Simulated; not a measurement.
# Bands by layer and vacuum level of monolayer T-CdBr2, strain -3 %, part 2 of 2

Wanted: the bands by layer, the work function or ionisation potential, and valence spectra of monolayer T-CdBr2, strain -3 %. Spin–orbit coupling is left out of the bands unless a step names it.

DFT, PBEsol, plane-wave PAW, scalar-relativistic; PAW set soft_1.

So far, gap on the k-mesh (eV): step 2 (relaxing the atoms) 3.34.

## (3) Layer-resolved bands, DOS and potential

The main run: bands along the zone's path, the projected DOS and the planar potential.

input.yaml

```yaml
crystal:
  lattice:
    - [3.8315, 0.0, 0.0]
    - [-1.91575, 3.3181763346, 0.0]
    - [0.0, 0.0, 18.1116666666]
  atoms:
    - { symbol: Br, position: [0.3333333333, 0.6666666667, 0.5893124983] }
    - { symbol: Cd, position: [0.6666666667, 0.3333333333, 0.5] }
    - { symbol: Br, position: [0.0, 0.0, 0.4106875017] }
kpoints:
  mp_grid: { grid: [12, 12, 1] }
scf:
  occupations: { method: fermi_dirac, width: 0.02 }
  n_extra_bands: 8
hamiltonian:
  xc: pbesol
  pseudopotentials: { kind: paw, paw: { folder: soft_1 }, xc_functional: pbe }
output:
  forces: true
  write_potential: true
  volumetric_format: []
  dos:
    projected: true
    de: 0.05
    e_range: [-30, 12]
    method: { smearing: { sigma: 0.12, scheme: gaussian } }
  eigenstates:
    kpoints:
      - [0.33333333, 0.33333333, 0.0]
      - [0.31666667, 0.31666667, 0.0]
      - [0.3, 0.3, 0.0]
      - [0.28333333, 0.28333333, 0.0]
      - [0.26666667, 0.26666667, 0.0]
      - [0.25, 0.25, 0.0]
      # [... 40 more points ...]
      - [0.36666667, 0.26666667, 0.0]
      - [0.35, 0.3, 0.0]
    e_range: [-8.0, 6.0]
    unfold:
      supercell_matrix: [[1, 0, 0], [0, 1, 0], [0, 0, 1]]
      layers:
        axis: 3
        edges: [0.189836, 0.433015, 0.466872, 0.533128, 0.566984, 0.810164]
```

On the command line:

```bash
dft run input.yaml --threads 4 --pin off --max-ram 11264MiB --backend cpu --events-out ev --progress --plain --runs-dir out
```

Numbers of over 12 decimals in the logs are rounded to 6 here.

The program printed:

```text
[...]
Crystal: 3 atoms, lattice volume = 230.264 Å³
Basis set: ecut = 420 eV, 4489 PW (Γ), exchange–correlation on 54×54×250 points (8 copies of the dense FFT grid, shifted against one another)
Bands: 25, of which v1, the nominal top of the filled ones, is band 17 counted from 1 (16 counted from 0)
Symmetry: 12 space group operations
[...]
k-points: 19 of 144
[...]
SCF iter   1: F=—  HF=-13660.053394 eV  |F-HF|=—  |Δ(HF+E_count)|=         —  Δρ=1.56e-2  dr2=1.37e0  ethr=3.10e-3  ⟨swp⟩=8.1  Hψ=2650  notcnv=0
[...]
SCF iter   7: F=-13659.618257 eV  HF=-13659.618257 eV  |F-HF|=7.28e-10  |Δ(HF+E_count)|=   6.71e-8  Δρ=1.19e-6  dr2=2.71e-9  ethr=1.44e-10  ⟨swp⟩=8.8  Hψ=3202  notcnv=0
SCF 1 converged in 7 iterations: F = -13659.618257 eV  dr2 = 2.71e-9
[...]
NSCF: frozen V_eff on 48 k-points
SCF converged after 7 iterations
Free energy (F): -13659.618257 eV
[...]
Internal energy: -13659.618257 eV  (E = F + TS)
E sigma→0 (E₀):  -13659.618257 eV
Fermi energy:    -1.040942 eV
[...]
--- Forces (eV/Å), atoms counted from 1 ---
  atom   1  Br     0.00000000     0.00000000     0.03756232
  atom   2  Cd     0.00000000     0.00000000     0.00000000
  atom   3  Br     0.00000000    -0.00000000    -0.03756232
  max |Σ_I F_I| component: 4.21e-30 eV/Å
--- Band table (eV; the first three rows and the last of 19) ---
  k-point 0: bands = [... 13 lower, -3.2041, -3.2041, -2.7264, -2.7264, 0.6166, 2.5486, 3.9868, 4.0399, ... 4 higher]
  k-point 1: bands = [... 13 lower, -3.4716, -3.2737, -2.9737, -2.7493, 0.8652, 2.8783, 4.0378, 4.1164, ... 4 higher]
  k-point 2: bands = [... 13 lower, -3.8199, -3.4914, -3.4630, -2.8042, 1.3481, 3.4557, 4.1314, 4.3384, ... 4 higher]
  k-point 18: bands = [... 13 lower, -5.2473, -5.0427, -3.4486, -3.4486, 1.5904, 4.2927, 4.2927, 6.6306, ... 4 higher]
```

Run time: 4.6 s. Hardware: 4 threads of Arm Neoverse V1, shared host; peak memory 0.53 GiB; 17 s of CPU time.

This step gave:

```
free energy                                    : -13659.6183 eV
Fermi energy                                   : -1.041 eV
zero of energy                                 : valence-band maximum
share of occupied states in no projected shell : 0.0083 of the occupied states in the window
ionisation potential, upper face               : 6.943 eV
ionisation potential, lower face               : 6.943 eV
```

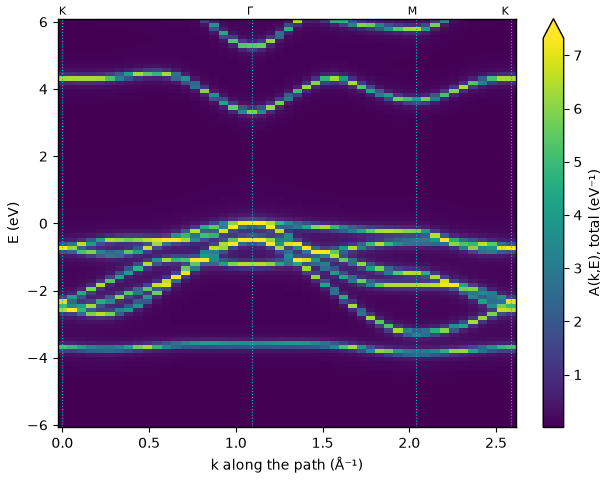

A(k,E), total over k along the path and E. Zero: valence-band maximum.

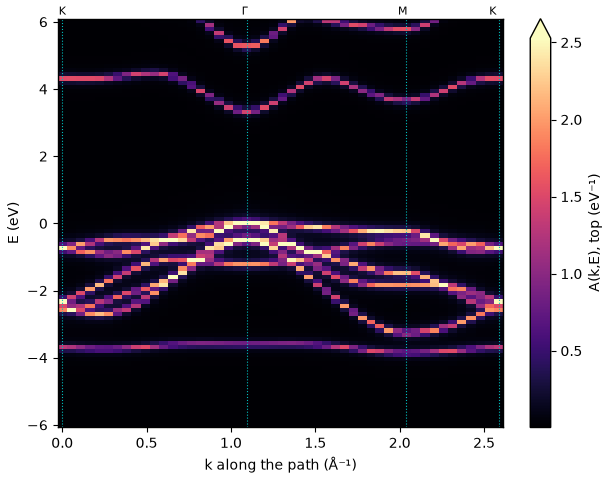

A(k,E), top over k along the path and E. Zero: valence-band maximum.

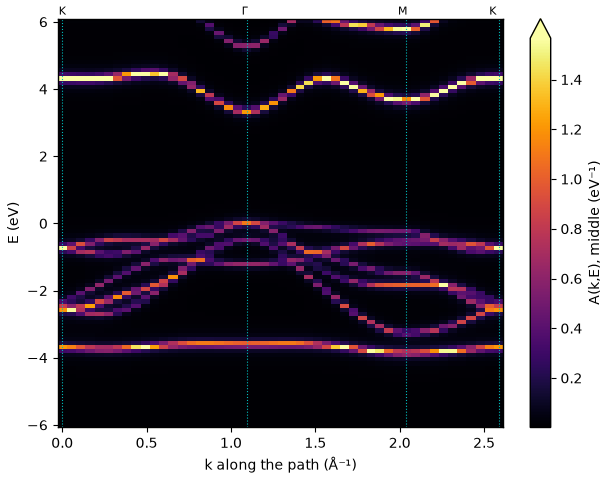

A(k,E), middle over k along the path and E. Zero: valence-band maximum.

Peaks of A(k,E) at the labelled points: for each region the eleven nearest the zero at most, each over 6 % of that point's highest, and the highest may be left out; weight and spread sum the levels within three half widths or 0.3 eV, so near peaks share levels. Peaks of the spectral function, the first 40 of 56 rows:

```csv
point,weight on,E (eV),A (1/eV),weight near the peak,rms spread of levels (eV)
K,total,-3.69,6.233,1,0
K,total,-2.51,12.93,3,0.096
K,total,-2.31,7.086,3,0.096
K,total,-0.71,12.46,2,0
K,total,4.33,6.19,1,0
K,top,-3.69,1.554,0.249,0
K,top,-2.51,3.766,0.95,0.1
K,top,-2.31,2.578,0.95,0.1
K,top,-0.71,3.919,0.629,0
K,top,4.33,1.497,0.242,0
K,middle,-3.69,1.445,0.232,0
K,middle,-2.51,2.408,0.414,0.054
K,middle,-0.71,1.741,0.279,0
K,middle,4.33,1.975,0.319,0
Γ,total,-3.59,6.291,1,0
Γ,total,-1.23,6.206,1,0
Γ,total,-0.47,12.85,2,0
Γ,total,0.01,12.73,2,0
Γ,total,3.35,6.364,1,0
Γ,total,5.27,6.165,1,0
Γ,top,-3.59,1.436,0.228,0
Γ,top,-1.23,1.882,0.302,0
Γ,top,-0.47,4.831,0.752,0
Γ,top,0.01,4.719,0.741,0
Γ,top,3.35,1.557,0.245,0
Γ,top,5.27,1.836,0.298,0
Γ,middle,-3.59,1.762,0.28,0
Γ,middle,-1.23,0.602,0.097,0
Γ,middle,-0.47,0.493,0.075,0
Γ,middle,0.01,1.125,0.178,0
Γ,middle,3.35,1.311,0.206,0
Γ,middle,5.27,0.664,0.108,0
M,total,-3.85,6.374,1,0
M,total,-3.25,6.413,1,0
M,total,-1.83,6.452,1,0
M,total,-1.47,6.482,1,0
M,total,-0.53,6.433,2,0.145
M,total,-0.25,6.571,2,0.145
M,total,3.67,6.229,1,0
M,total,5.79,6.323,1,0
```

The DOS has structure finer than the step of the table below, so its rows give means over 2 eV, whole bins alone (the curve runs from -15.8 to 8.56 eV). Peaks (eV: height): total -13.5: 11.4, -6.8: 21.0, -3.7: 6.33, -0.6: 6.84; Br 4p -3.7: 3.98, -1.7: 4.26, -1.4: 3.24, -0.6: 6.46; Cd 4d -6.8: 20.2; Cd 5s -13.8: 0.261, -3.7: 1.87, 4.4: 2.04; Cd 5p* 6.1: 2.38, 7.0: 3.15, 7.7: 4.45.

* holds the states left over by the projection beside any projected weight of its own. The DOS by E, zero at the valence-band maximum; means over each step; values in states/eV/cell:

```csv
E (eV),total,Br 4p,Cd 4d,Cd 5s,Cd 5p*,Br 4s
-14,2.00,0.00978,0.0356,0.0750,5.2e-4,1.88
-12,0,0,0,0,0,0
-10,0,0,0,0,0,0
-8,1.30,0.0620,1.23,0.00191,0.00184,0.00574
-6,3.70,0.102,3.56,0.00526,0.00324,0.0284
-4,1.18,0.800,0.0348,0.287,0.0123,0.0455
-2,2.59,2.46,0.0368,0.00716,0.0794,0.00586
0,2.23,2.11,0.0992,0.00241,0.0160,0.00130
2,0,0,0,2.4e-6,0,0
4,1.00,0.332,4.9e-4,0.566,0.0694,0.0319
6,1.26,0.0324,1.5e-4,0.0125,1.22,0.00185
```

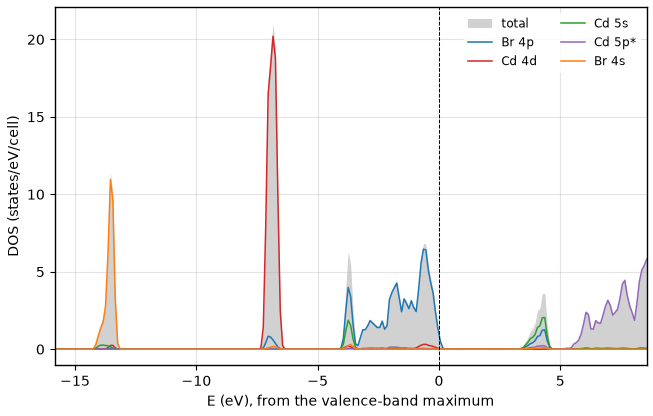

DOS, plotted against E.

This run's widths, added to any smearing of the DOS itself: Gaussian 0.6 eV, Lorentzian 0.1 eV plus 0.03 an eV of depth. Intensity against binding energy, zero at the valence-band maximum; values in % of the maximum within 13 eV:

```csv
binding energy (eV),21.2 eV,150 eV,1486.7 eV,5414.7 eV
-1,1.41,0.616,0.351,0.624
0,38.8,14.7,7.58,14.4
1,78.9,29.4,14.8,28.8
2,60.2,22.3,11.0,22.0
3,30.4,12.0,6.07,12.3
4,23.0,11.6,6.06,13.7
5,2.25,2.21,1.92,2.32
6,7.85,11.8,11.7,11.9
7,61.4,93.5,93.5,93.5
8,3.89,5.84,5.72,5.93
9,0.945,1.52,1.36,1.65
10,0.459,0.952,0.719,1.17
11,0.280,1.04,0.608,1.47
12,-,2.21,1.00,3.42
13,-,18.3,7.35,29.4
14,-,24.7,9.81,39.9
15,-,2.63,1.09,4.19
```

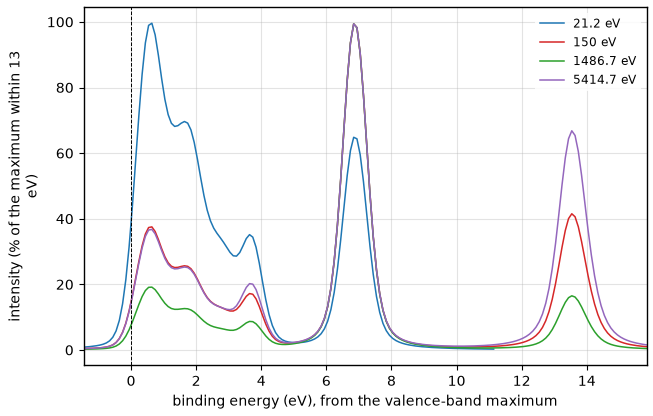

Intensity against binding energy.

Maxima picked by a test of local sharpness, so broad peaks and shoulders can be missing; peaks within 0.45 eV of a curve's cut are left out. Valence peaks, by row:

```csv
photon energy (eV),binding energy (eV),height (% of the maximum within 13 eV),main shell,its share (%)
21.2,6.865,65.29,Cd 4d,89.32
21.2,3.665,35.24,Br 4p,97.6
21.2,1.665,69.67,Br 4p,99.28
21.2,0.6146,100,Br 4p,98.57
150,13.56,41.59,Br 4s,97.11
150,6.865,100,Cd 4d,96.43
150,3.665,17.29,Br 4p,71.15
150,1.665,25.68,Br 4p,96.34
150,0.6146,37.68,Br 4p,93.54
1487,13.56,16.53,Br 4s,94.22
1487,6.865,100,Cd 4d,98.39
1487,3.665,8.756,Br 4p,67.13
1487,0.6146,19.25,Br 4p,87.49
5415,13.56,66.94,Br 4s,97.65
5415,6.865,100,Cd 4d,95.8
5415,3.665,20.37,Br 4p,58.9
5415,1.665,25.3,Br 4p,95.37
5415,0.6146,36.91,Br 4p,93.13
```

From the valence-band maximum. The planar mean, electrostatic potential by z:

```csv
z (Å),"planar mean, electrostatic potential (eV)"
0,6.94
1,6.94
2,6.94
3,6.94
4,6.94
5,6.93
6,6.49
7,-2.03
8,-2.61
9,-4.15
10,-1.77
11,-3.60
12,6.30
13,6.92
14,6.94
15,6.94
16,6.94
17,6.94
```

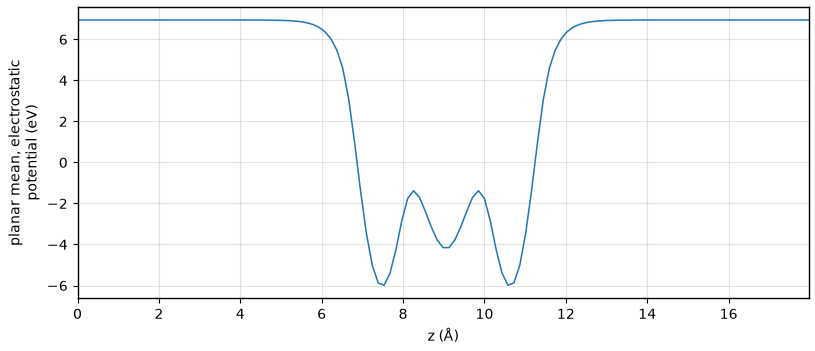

Planar mean, electrostatic potential, plotted against z.

The intensity has structure finer than the step of the table below, so its rows give means over 2 eV, whole bins alone (the curve runs from -15.8 to 1.46 eV). Peaks (eV: height): Br K-beta valence -1.1: 100.0; Br K-beta valence, E along x -1.1: 97.3; Br K-beta valence, E along y -1.1: 97.3; Br K-beta valence, E along z -1.1: 105; Br L3-N1 -13.5: 99.9.

Shapes are the site's partial DOS without matrix elements, which overweights lines from ligand s bands. The intensity by emission energy less the core level's binding energy, zero at the valence-band maximum; means over each step; values in % of the unpolarised maximum:

```csv
emission energy less the core level's binding energy (eV),Br K-beta valence,"Br K-beta valence, E along x","Br K-beta valence, E along y","Br K-beta valence, E along z",Br L3-N1
-14,1.91,1.85,1.85,2.05,68.1
-12,2.66,2.63,2.63,2.72,26.3
-10,4.30,4.33,4.33,4.24,4.97
-8,8.97,9.13,9.13,8.66,2.77
-6,17.6,17.7,17.7,17.2,2.35
-4,45.6,46.1,46.1,44.5,2.72
-2,87.9,87.3,87.3,89.2,1.26
0,71.9,71.2,71.2,73.4,0.537
```

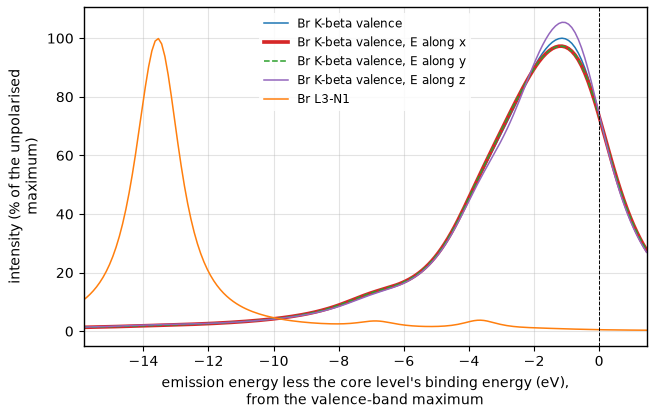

Intensity against emission energy less the core level's binding energy.

Sums over each group's atoms; left-over states aren't shared out by site. Site centres, by row:

```csv
group,element,shell,occupied states,centre of occupied part (eV),centre up to the window's top (eV)
layer 1,Br,4s,1.963,-13.18,-12.88
layer 1,Br,4p,5.546,-1.773,-1.335
layer 2,Cd,5s,0.7576,-5.717,0.287
layer 2,Cd,4d,9.992,-6.738,-6.735
layer 3,Br,4s,1.963,-13.18,-12.88
layer 3,Br,4p,5.546,-1.773,-1.335
```

Shapes are the site's partial DOS without matrix elements, which overweights lines from ligand s bands. Emission peaks, by row:

```csv
line,energy (eV),height (%)
Br K-beta valence,-1.165,100
"Br K-beta valence, E along x",-1.165,97.31
"Br K-beta valence, E along y",-1.165,97.31
"Br K-beta valence, E along z",-1.115,105.5
Br L3-N1,-13.56,100
```

Recipe: projected DOS times atomic cross section and asymmetry factor (linear light, 54.7° from the polarisation), occupied states only, Fermi edge at 300 K, a Lorentzian width of 0.1 eV growing by 0.03 eV per eV of binding energy, and a resolution of 0.6 eV. Each atom is damped by exp[−depth/(λ cos θ)], θ = 45° from the normal, λ from the universal curve. Curves are cut 10 eV under the photon energy, above any shell that the free atom's threshold puts out of reach, or at the lower edge of the window: 11.2 eV at 21.2 eV, 15.9 eV at 150 eV, 15.9 eV at 1486.7 eV and 15.9 eV at 5414.7 eV. A star in tables and legends marks shells that hold the states left over by the projection (0.8 % of the filled ones), a stand-in for orbitals that the files don't project on. Matrix elements of the solid and inelastic losses aren't modelled, nor non-dipole terms, which matter above 3 keV.

How the area divides among the shells (%):

```csv
shell,21.2 eV,150 eV,1486.7 eV,5414.7 eV
Br 4s,0.0,21.7,12.2,31.0
Br 4p,79.0,34.5,24.0,29.7
Cd 5s,0.0,1.1,0.7,2.0
Cd 4d,21.0,42.6,63.1,37.3
```

Regions along c: top from 10.3 to 14.7 Å, middle from 8.5 to 9.7 Å.

States with weight above 0.08 nearest the zero at K of the zone, within the window kept, -3.9 to 6.1 eV (levels that the program groups as degenerate share a row):

```csv
E (eV),"weight, total","weight, top","weight, middle"
-3.70,1.00,0.25,0.23
-2.52,2.00,0.58,0.38
-2.32,1.00,0.37,0.03
-0.72,2.00,0.63,0.28
4.32,1.00,0.24,0.32
```

States with weight above 0.08 nearest the zero at Γ of the zone, within the window kept, -3.9 to 6.1 eV (levels that the program groups as degenerate share a row):

```csv
E (eV),"weight, total","weight, top","weight, middle"
-3.60,1.00,0.23,0.28
-1.23,1.00,0.30,0.10
-0.48,2.00,0.75,0.07
0.00,2.00,0.74,0.18
3.34,1.00,0.24,0.21
5.28,1.00,0.30,0.11
```

States with weight above 0.08 nearest the zero at M of the zone, within the window kept, -3.9 to 6.1 eV (levels that the program groups as degenerate share a row):

```csv
E (eV),"weight, total","weight, top","weight, middle"
-3.86,1.00,0.25,0.26
-3.26,1.00,0.32,0.12
-1.84,1.00,0.30,0.16
-1.47,1.00,0.34,0.09
-0.54,1.00,0.28,0.16
-0.25,1.00,0.38,0.08
3.66,1.00,0.23,0.30
5.79,1.00,0.25,0.25
```

The largest force component on a free atom is 0.038 eV/Å, a little over the usual target of 0.03 eV/Å.

## (4) Results

```yaml
ionisation_potential: 6.94 eV
electron_affinity_kohn_sham: 3.60 eV
```

In words: The valence top of monolayer T-CdBr2, strain -3 % lies 6.94 eV below the vacuum and the lowest empty level 3.60 eV. The gap on the path is direct at Γ. At 21.2 eV the valence spectrum has its highest listed peaks within 10.8 eV at 0.6 eV (Br 4p), 1.7 eV (Br 4p), 3.7 eV (Br 4p) and 6.9 eV (Cd 4d). At 1486.7 eV the valence spectrum has its highest listed peak within 13 eV at 6.9 eV (Cd 4d). The shell named is the one with most of the intensity, cross sections included, not always the one with most states there. In the main run, from 1486.7 eV towards hard X-rays the Br 4s share grows by 19 points, as its cross section falls more slowly with photon energy than those of the shells it gains on. The strain counts from the parent's lattice, not from this functional's own. Semilocal functionals put filled localised shells such as Cd 4d too near the top of the filled states. Spin–orbit coupling is left out, which matters for the heavy atoms here. The affinity uses the Kohn–Sham gap, which is too small, so the true affinity is lower and the true ionisation potential usually higher.

[Logs are printed without paths, hosts, clocks, repeated set-up lines and the standing remarks that a program may print on its own settings, such as how far it seeks lower states.]

[Hosts, paths, dates, database ids (printed as entryN), source tags and the programs' standing remarks are cut or masked in the printed files.]

[Maps of the electrostatic potential energy from the program leave out the sawtooth potential of an applied field or a dipole correction, so their vacuum need not be flat; work functions include it.]
